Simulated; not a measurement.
**BeBr+ (triplet): correlated methods under varied settings at distance Br1–Be2 = 7.744 Å**

Aim: run BeBr+ (triplet) at one geometry under a spread of methods and options, and see what each costs and gives.

Computed with an electronic-structure code, Gaussian basis. Level: the settings change from run to run.

39 further runs of the same task are left out: 22 for a known fault of the program, 13 that didn't finish, 4 set aside as unsound or not needed.

## (1) What is computed

The geometry derives from a PBE0/def2-TZVP stationary point (not a proven minimum). One bond is set to the value named and the two fragments are kept rigid. No spin-orbit coupling is included. The filled d shell of Br may be among the frozen orbitals whatever the setting's name suggests; the logs give the count.

2 atoms, charge 1, spin multiplicity 3.

Atoms are counted from 1 here; the program's logs count them from 0.

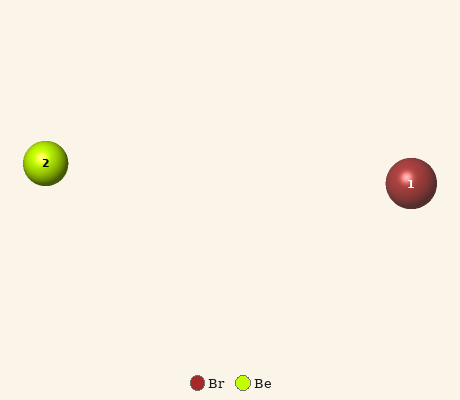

The structure; bromine red, beryllium green; atoms are numbered from 1 in the order of the file.

## (2) CCSD(T)/cc-pVDZ

Contents of in.yaml:

```yaml
crystal:
  periodic: [false, false, false]
  atoms:
    - {symbol: Br, position_ang: [0.000000, 0.000000, 0.000000]}
    - {symbol: Be, position_ang: [0.000000, 0.000000, 7.744000]}
basis:
  gaussian: {orbitals: cc-pVDZ}
total_charge: 1
magnetization: {spin_polarized: true, initial_magnetization: 2}
hamiltonian: {xc: {name: PBE0}}
correlation: {method: ccsd_t, electrons: valence}
```

On the command line:

```console
dft run in.yaml --threads 1 --pin off --events-out ev --progress --plain --max-ram 2393MiB
```

What it wrote (excerpt; [...] marks lines left out):

```text
Functional definition: PBE0
  name "PBE0"
  cite "Adamo & Barone, J. Chem. Phys. 110, 6158 (1999) doi:10.1063/1.478522"
  cite "Perdew, Burke & Ernzerhof, Phys. Rev. Lett. 77, 3865 (1996) doi:10.1103/PhysRevLett.77.3865"
  parent pbe
[...]
445 factors; integrals over basis functions are off by at most 1.7e-4 eV
[...]
mean field -70425.59918478 eV, -2588.0930338551 hartree, gradient 9.7e-9 eV, S^2 2.002273; 6 other end points of the search recorded, 0 dependent functions left out
9 core orbitals not correlated: weight in the atoms' cores, before any rotation towards them, 1.000 or more for the frozen orbitals, at most 0.000 for the correlated occupied ones
reference -70385.38015892 eV, -2586.6150119160 hartree; 11, 9 occupied and 21, 23 virtual orbitals, 445 factors
second order -3.13006414 eV of doubles, -0.52058510 eV of singles
cycle   1  -3.65302820 eV  change   -5.4e-1 eV  update   8.0e-2
[...]
cycle  13  -3.98686891 eV  change    8.9e-7 eV  update   2.9e-6
perturbative correction -0.02250875 eV, -0.0008271814 hartree
WARN: these amplitudes may be one of several solutions (largest doubles amplitude 0.05, level shift 3.89 eV)
Total energy: -70389.38953658 eV, -2586.7623538276 hartree
```

Wall time 24 s (1 thread of AMD EPYC, shared host).

From the report: ⟨S²⟩ of the determinant 2.002 (pure triplet: 2.00); correlation -4.0094 eV; T1 0.073; largest double amplitude 0.05. The orbitals are Kohn-Sham ones, so correlation energy and T1 don't compare with those on Hartree-Fock orbitals. The report flags that the cluster equations may have other roots.

## (3) MRCISD+Q(relaxed)(6,4)/cc-pVDZ

Contents of in.yaml:

```yaml
crystal:
  periodic: [false, false, false]
  atoms:
    - {symbol: Br, position_ang: [0.000000, 0.000000, 0.000000]}
    - {symbol: Be, position_ang: [0.000000, 0.000000, 7.744000]}
basis:
  gaussian: {orbitals: cc-pVDZ}
total_charge: 1
magnetization: {spin_polarized: false, initial_magnetization: 2}
correlation: {method: fic_mrcisd_q_relaxed, electrons: outside_noble_gas, active_space: {window: {electrons: 6, orbitals: 4}}}
```

Same command.

What it wrote (excerpt; [...] marks lines left out):

```text
Functional definition: HF
  name "HF"
  cite "Fock, Z. Phys. 61, 126 (1930) doi:10.1007/BF01340294"
  parent pbe
[...]
445 factors; integrals over basis functions are off by at most 1.7e-4 eV
[...]
mean field -70386.08176396 eV, -2586.6407954257 hartree, gradient 1.6e-6 eV, S^2 2.000000; 8 other end points of the search recorded, 0 dependent functions left out
reference -70386.08176396 eV, -2586.6407954257 hartree; 20, 18 occupied and 21, 23 virtual orbitals, 445 factors
state -70386.08176396 eV, -2586.6407954257 hartree
contracted CI cycle   1: correlation 0.00000000 eV, 0.0000000000 hartree, residual 1.32e1 eV
contracted CI cycle   2: correlation -2.84315464 eV, -0.1044840059 hartree, residual 1.74e0 eV
contracted CI cycle   3: correlation -2.90266382 eV, -0.1066709280 hartree, residual 3.37e-1 eV
contracted CI cycle   4: correlation -2.90485928 eV, -0.1067516094 hartree, residual 4.77e-2 eV
contracted CI cycle   5: correlation -2.90489884 eV, -0.1067530634 hartree, residual 5.32e-3 eV
contracted CI cycle   6: correlation -2.90489936 eV, -0.1067530823 hartree, residual 1.00e-3 eV
contracted CI cycle   7: correlation -2.90489938 eV, -0.1067530831 hartree, residual 2.39e-4 eV
state -70386.08176396 eV, -2586.6407954257 hartree; corrected -70389.13117695 eV, -2586.7528592862 hartree
WARN: 2 active orbitals are nearly empty or full. The corrections depend on them more than the energy does, and are more stable in an active space without them
Total energy: -70389.13117695 eV, -2586.7528592862 hartree
```

Run time: 5.5 s. Hardware: 1 thread of AMD EPYC, shared host.

From the report: 4 determinants; active occupations 2.00, 2.00, 1.00, 1.00. The report marks this result as in doubt.

## (4) CASSCF(6,6)/6-31G*

Contents of in.yaml:

```yaml
crystal:
  periodic: [false, false, false]
  atoms:
    - {symbol: Br, position_ang: [0.000000, 0.000000, 0.000000]}
    - {symbol: Be, position_ang: [0.000000, 0.000000, 7.744000]}
basis:
  gaussian: {orbitals: "6-31G*"}
total_charge: 1
magnetization: {spin_polarized: false, initial_magnetization: 2}
correlation: {active_space: {window: {electrons: 6, orbitals: 6}}}
```

The command is unchanged.

What it wrote (excerpt; [...] marks lines left out):

```text
Functional definition: HF
  name "HF"
  cite "Fock, Z. Phys. 61, 126 (1930) doi:10.1007/BF01340294"
  parent pbe
[...]
470 factors; integrals over basis functions are off by at most 1.0e-4 eV
[...]
mean field -70378.44255693 eV, -2586.3600597456 hartree, gradient 1.3e-6 eV, S^2 2.000000; 8 other end points of the search recorded, 0 dependent functions left out
reference -70378.44255693 eV, -2586.3600597456 hartree; 20, 18 occupied and 30, 32 virtual orbitals, 470 factors
state -70379.14303733 eV, -2586.3858019253 hartree
[...]
Total energy: -70379.14303733 eV, -2586.3858019253 hartree
```

Run time: 32 s. Hardware: 1 thread of AMD EPYC, shared host.

From the report: 400 determinants; active occupations 1.99, 1.99, 1.00, 1.00, 0.01, 0.01.

## (5) CISD/def2-mTZVP

Contents of in.yaml:

```yaml
crystal:
  periodic: [false, false, false]
  atoms:
    - {symbol: Br, position_ang: [0.000000, 0.000000, 0.000000]}
    - {symbol: Be, position_ang: [0.000000, 0.000000, 7.744000]}
basis:
  gaussian: {orbitals: def2-mTZVP}
total_charge: 1
magnetization: {spin_polarized: false, initial_magnetization: 2}
correlation: {active_space: {ras: {orbitals: [3, 2, 27], electrons: 8, max_holes: 2, max_particles: 2}, fixed_orbitals: true}}
output: {forces: true}
```

Launched as before.

What it wrote (excerpt; [...] marks lines left out):

```text
Functional definition: HF
  name "HF"
  cite "Fock, Z. Phys. 61, 126 (1930) doi:10.1007/BF01340294"
  parent pbe
[...]
465 factors; integrals over basis functions are off by at most 1.8e-4 eV
[...]
mean field -70386.85299143 eV, -2586.6691375124 hartree, gradient 3.8e-6 eV, S^2 2.000000; 8 other end points of the search recorded, 0 dependent functions left out
reference -70386.85299143 eV, -2586.6691375124 hartree; 20, 18 occupied and 27, 29 virtual orbitals, 465 factors
state -70390.12134101 eV, -2586.7892471443 hartree
[...]
Total energy: -70390.12134101 eV, -2586.7892471443 hartree
Atom 0 at     0.000000     0.000000     0.000000 Å, force     0.000000    -0.000000     0.005572 eV/Å
Atom 1 at     0.000000     0.000000     7.744000 Å, force    -0.000000     0.000000    -0.005572 eV/Å
Dipole moment:     0.000000     0.000000     6.923042 e Å
```

Wall time 7.5 s (1 thread of AMD EPYC, shared host).

From the report: 15,918 determinants.

## (6) MP2 on ROHF/cc-pVDZ

Contents of in.yaml:

```yaml
crystal:
  periodic: [false, false, false]
  atoms:
    - {symbol: Br, position_ang: [0.000000, 0.000000, 0.000000]}
    - {symbol: Be, position_ang: [0.000000, 0.000000, 7.744000]}
basis:
  gaussian: {orbitals: cc-pVDZ}
total_charge: 1
magnetization: {spin_polarized: false, initial_magnetization: 2}
correlation: {method: mp2, electrons: all}
accuracy: high
```

Launched as before.

What it wrote (excerpt; [...] marks lines left out):

```text
Functional definition: HF
  name "HF"
  cite "Fock, Z. Phys. 61, 126 (1930) doi:10.1007/BF01340294"
  parent pbe
[...]
652 factors; integrals over basis functions are off by at most 4.6e-9 eV
[...]
mean field -70386.08176456 eV, -2586.6407954480 hartree, gradient 2.0e-8 eV, S^2 2.000000; 8 other end points of the search recorded, 0 dependent functions left out
[...]
reference -70386.08176456 eV, -2586.6407954480 hartree; 20, 18 occupied and 21, 23 virtual orbitals, 652 factors
second order -3.10994980 eV of doubles, -0.06665134 eV of singles
Total energy: -70389.25836570 eV, -2586.7575333867 hartree
```

Wall time 7 s (1 thread of AMD EPYC, shared host).

## (7) MP2 on ROHF/def2-SVP

in.yaml: that of step 6 with these lines changed.

```diff
@@ -6,3 +6,3 @@
 basis:
-  gaussian: {orbitals: cc-pVDZ}
+  gaussian: {orbitals: def2-SVP, fitting: {mean_field: def2-universal-jkfit}}
 total_charge: 1
@@ -10,2 +10,3 @@
 correlation: {method: mp2, electrons: all}
-accuracy: high
+scf: {lower_state_search: off}
+output: {forces: true}
```

Same command.

What it wrote (excerpt; [...] marks lines left out):

```text
Functional definition: HF
  name "HF"
  cite "Fock, Z. Phys. 61, 126 (1930) doi:10.1007/BF01340294"
  parent pbe
[...]
317 factors; integrals over basis functions are off by at most 5.1e-3 eV
[...]
mean field -70377.89425947 eV, -2586.3399101853 hartree, gradient 9.1e-7 eV, S^2 2.000000; 0 other end points of the search recorded, 0 dependent functions left out
reference -70377.89425947 eV, -2586.3399101853 hartree; 20, 18 occupied and 21, 23 virtual orbitals, 317 factors
second order -6.59579661 eV of doubles, -0.06839537 eV of singles
[...]
Total energy: -70384.55845144 eV, -2586.5848147234 hartree
Atom 0 at     0.000000     0.000000     0.000000 Å, force     0.000000    -0.000000     0.005290 eV/Å
Atom 1 at     0.000000     0.000000     7.744000 Å, force    -0.000000     0.000000    -0.005290 eV/Å
Dipole moment:     0.000000     0.000000     6.922747 e Å
Checks for a lower state left out: starts, cluster_reference, orbital_swaps, neighbouring_geometries, increment
```

Wall time 1.2 s (1 thread of AMD EPYC, shared host).

## (8) MRCISD+Q(relaxed)(4,5)/cc-pVDZ

Contents of in.yaml:

```yaml
crystal:
  periodic: [false, false, false]
  atoms:
    - {symbol: Br, position_ang: [0.000000, 0.000000, 0.000000]}
    - {symbol: Be, position_ang: [0.000000, 0.000000, 7.744000]}
basis:
  gaussian: {orbitals: cc-pVDZ, point_charges: [{charge: 1.00, position_ang: [4.650, -0.162, -0.500]}]}
total_charge: 1
magnetization: {spin_polarized: false, initial_magnetization: 2}
correlation: {method: fic_mrcisd_q_relaxed, electrons: outside_noble_gas, active_space: {window: {electrons: 4, orbitals: 5}, states: [{multiplicity: 3, weights: [0.5, 0.5, 1]}]}}
accuracy: high
```

Same command.

What it wrote (excerpt; [...] marks lines left out):

```text
Functional definition: HF
  name "HF"
  cite "Fock, Z. Phys. 61, 126 (1930) doi:10.1007/BF01340294"
  parent pbe
[...]
652 factors; integrals over basis functions are off by at most 4.6e-9 eV
[...]
mean field -70384.62551475 eV, -2586.5872792544 hartree, gradient 2.7e-8 eV, S^2 2.000000; 8 other end points of the search recorded, 0 dependent functions left out
reference -70384.62551475 eV, -2586.5872792544 hartree; 20, 18 occupied and 21, 23 virtual orbitals, 652 factors
state -70384.78515696 eV, -2586.5931459975 hartree
state -70384.60773201 eV, -2586.5866257507 hartree
state -70380.80555935 eV, -2586.4468984826 hartree
contracted CI cycle   1: correlation 0.00000000 eV, 0.0000000000 hartree, residual 1.28e1 eV
contracted CI cycle   2: correlation -2.70014564 eV, -0.0992285219 hartree, residual 1.67e0 eV
[...]
contracted CI cycle   7: correlation -2.75575465 eV, -0.1012721156 hartree, residual 4.27e-3 eV
contracted CI cycle   8: correlation -2.75575498 eV, -0.1012721276 hartree, residual 9.39e-4 eV
contracted CI cycle   9: correlation -2.75575500 eV, -0.1012721283 hartree, residual 3.56e-4 eV
contracted CI cycle  10: correlation -2.75575501 eV, -0.1012721286 hartree, residual 3.14e-4 eV
contracted CI cycle  11: correlation -2.75575502 eV, -0.1012721289 hartree, residual 4.30e-4 eV
contracted CI cycle  12: correlation -2.75575501 eV, -0.1012721286 hartree, residual 3.75e-4 eV
contracted CI cycle  13: correlation -2.75575501 eV, -0.1012721288 hartree, residual 1.28e-4 eV
contracted CI cycle  14: correlation -2.75575501 eV, -0.1012721288 hartree, residual 6.27e-5 eV
contracted CI cycle  15: correlation -2.75575501 eV, -0.1012721288 hartree, residual 1.96e-5 eV
state -70380.80555935 eV, -2586.4468984826 hartree; corrected -70383.69252239 eV, -2586.5529924175 hartree
Total energy: -70385.67666595 eV, -2586.6259083484 hartree
```

Run time: 16 s. Hardware: 1 thread of AMD EPYC, shared host.

From the report: 100 determinants; active occupations (of the averaged states) 1.74, 1.25, 0.50, 0.50, 0.01.

## (9) HF/def2-SVPD

Contents of in.yaml:

```yaml
crystal:
  periodic: [false, false, false]
  atoms:
    - {symbol: Br, position_ang: [0.000000, 0.000000, 0.000000]}
    - {symbol: Be, position_ang: [0.000000, 0.000000, 7.744000]}
basis:
  gaussian: {orbitals: def2-SVPD}
total_charge: 1
magnetization: {spin_polarized: false, initial_magnetization: 2}
hamiltonian: {xc: hf}
output: {forces: true, orbitals: {seedname: orbitals}}
```

Launched as before.

What it wrote (excerpt; [...] marks lines left out):

```text
Functional definition: HF
  name "HF"
  cite "Fock, Z. Phys. 61, 126 (1930) doi:10.1007/BF01340294"
  parent pbe
[...]
547 factors; integrals over basis functions are off by at most 2.0e-4 eV
[...]
mean field -70377.97537598 eV, -2586.3428911621 hartree, gradient 1.9e-6 eV, S^2 2.000000; 4 other end points of the search recorded, 0 dependent functions left out
[...]
reference -70377.97537598 eV, -2586.3428911621 hartree; 20, 18 occupied and 33, 35 virtual orbitals, 547 factors
Total energy: -70377.97537598 eV, -2586.3428911621 hartree
Atom 0 at     0.000000     0.000000     0.000000 Å, force     0.000000     0.000000     0.007289 eV/Å
Atom 1 at     0.000000     0.000000     7.744000 Å, force    -0.000000     0.000000    -0.007289 eV/Å
Dipole moment:     0.000000     0.000000     6.895422 e Å
```

Run time: 3.8 s. Hardware: 1 thread of AMD EPYC, shared host.

## (10) MP2 on UHF/def2-SVP

Contents of in.yaml:

```yaml
crystal:
  periodic: [false, false, false]
  atoms:
    - {symbol: Br, position_ang: [0.000000, 0.000000, 0.000000]}
    - {symbol: Be, position_ang: [0.000000, 0.000000, 7.744000]}
basis:
  gaussian: {orbitals: def2-SVP}
total_charge: 1
magnetization: {spin_polarized: true, initial_magnetization: 2}
correlation: {method: mp2, electrons: all}
```

Launched as before.

What it wrote:

```text
Functional definition: HF
  name "HF"
  cite "Fock, Z. Phys. 61, 126 (1930) doi:10.1007/BF01340294"
  parent pbe
  exchange = exact_x
  correlation = 0
434 factors; integrals over basis functions are off by at most 7.3e-5 eV
mean field evaluation 1: about -70377.2152 eV, gradient 1.2e1 eV
mean field evaluation 2: about -70377.2159 eV, gradient 1.2e1 eV
mean field evaluation 4: about -70377.9800 eV, gradient 9.4e-1 eV
mean field evaluation 8: about -70377.9938 eV, gradient 2.5e-3 eV
mean field evaluation 16: about -70377.9931 eV, gradient 2.9e-1 eV
mean field evaluation 32: about -70377.9661 eV, gradient 5.7e-1 eV
mean field evaluation 64: about -70377.9653 eV, gradient 2.9e-1 eV
mean field -70377.99379048 eV, -2586.3435678827 hartree, gradient 2.6e-6 eV, S^2 2.005909; 8 other end points of the search recorded, 0 dependent functions left out
reference -70377.99379048 eV, -2586.3435678827 hartree; 20, 18 occupied and 21, 23 virtual orbitals, 434 factors
second order -6.54739800 eV of doubles, -0.00000000 eV of singles
Total energy: -70384.54118848 eV, -2586.5841803211 hartree
```

Wall time 2.9 s (1 thread of AMD EPYC, shared host).

From the report: ⟨S²⟩ of the determinant 2.006 (pure triplet: 2.00).

## (11) All runs side by side

Where basis and cores are those of an earlier UCCSDT(Q)/cc-pVDZ run (-70389.1098 eV), and the state is the same kind, the miss against it is given. † marks a result that the program doubts.

```csv
level,correlated,functions,energy (eV),from UCCSDT(Q) (meV),time
CCSD(T)/cc-pVDZ (on PBE0 orbitals) †,valence,41,-70389.3895,,24 s
"MRCISD+Q(relaxed)(6,4)/cc-pVDZ †",outside noble gas,41,-70389.1312,-21.4,5.5 s
"CASSCF(6,6)/6-31G*",,50,-70379.1430,,32 s
CISD/def2-mTZVP,outside noble gas,47,-70390.1213,,7.5 s
MP2 on ROHF/cc-pVDZ,all,41,-70389.2584,,7 s
MP2 on ROHF/def2-SVP,all,41,-70384.5585,,1.2 s
"MRCISD+Q(relaxed)(4,5)/cc-pVDZ (mean of several states, beside a point charge)",outside noble gas,41,-70385.6767,,16 s
HF/def2-SVPD,,53,-70377.9754,,3.8 s
MP2 on UHF/def2-SVP,all,41,-70384.5412,,2.9 s
```

## (12) Summary of results

| quantity | value |
| --- | --- |
| runs | 9 |
| quickest | MP2 on ROHF/def2-SVP, 1.2 s |
| slowest | CASSCF(6,6)/6-31G*, 32 s |

Total energies in different bases, with other cores or another treatment of relativity can't be set against each other. CASSCF(6,6)/6-31G* took 28 times as long as MP2 on ROHF/def2-SVP; the jobs differ in more than the method.
